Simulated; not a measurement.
# Phonon branches of AgCl

AgCl in the cubic space group Fm3̄m, with a = 5.612 Å. The plot shows phonons computed with PBE from force constants that density-functional perturbation theory gave on 4 × 4 × 4 wavevectors, at the computed lattice constants. The density of states is smoothed a little.

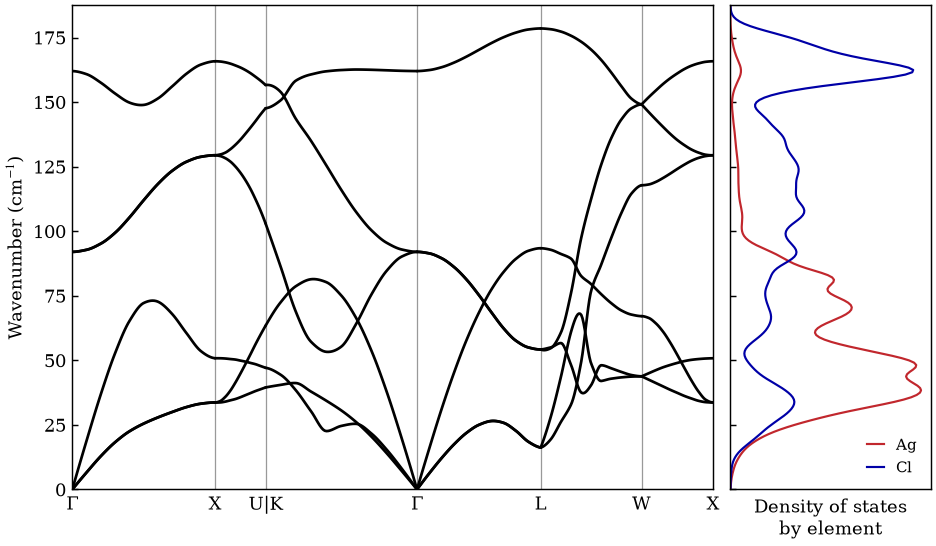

**Which of the acoustic branches coincide along a line from Γ?** Along Γ–X, for example, the two lowest branches coincide: they are the transverse acoustic pair, which reaches 33.7 cm⁻¹ at X.

**What do the slopes of the acoustic branches at Γ tell?** The slopes of the acoustic branches next to Γ give speeds of sound towards X of 1.1 km/s for the two transverse waves and 3.2 km/s for the longitudinal one.

**How many atoms does the primitive cell hold, judging by the number of branches?** Two: there are 6 branches, three for each atom.

**What is the highest frequency on the path, in cm⁻¹ and in THz?** 178 cm⁻¹, which is 5.35 THz.

In the lowest 30 % of the frequency range Ag has 77 % of the density of states, in the highest quarter Cl has 95 %. Close to Γ the long-range electric field of the longitudinal optical vibrations matters: towards X the highest mode starts at 162 cm⁻¹, while without that field no zone-centre mode would lie above 92.0 cm⁻¹.

Run time: 1.7 min on 4 threads of Arm Neoverse V1, shared host (DFPT phonons, PBE, AgCl, 2 atoms, k-mesh 8×8×8, cutoff 420 eV, q-mesh 4×4×4).
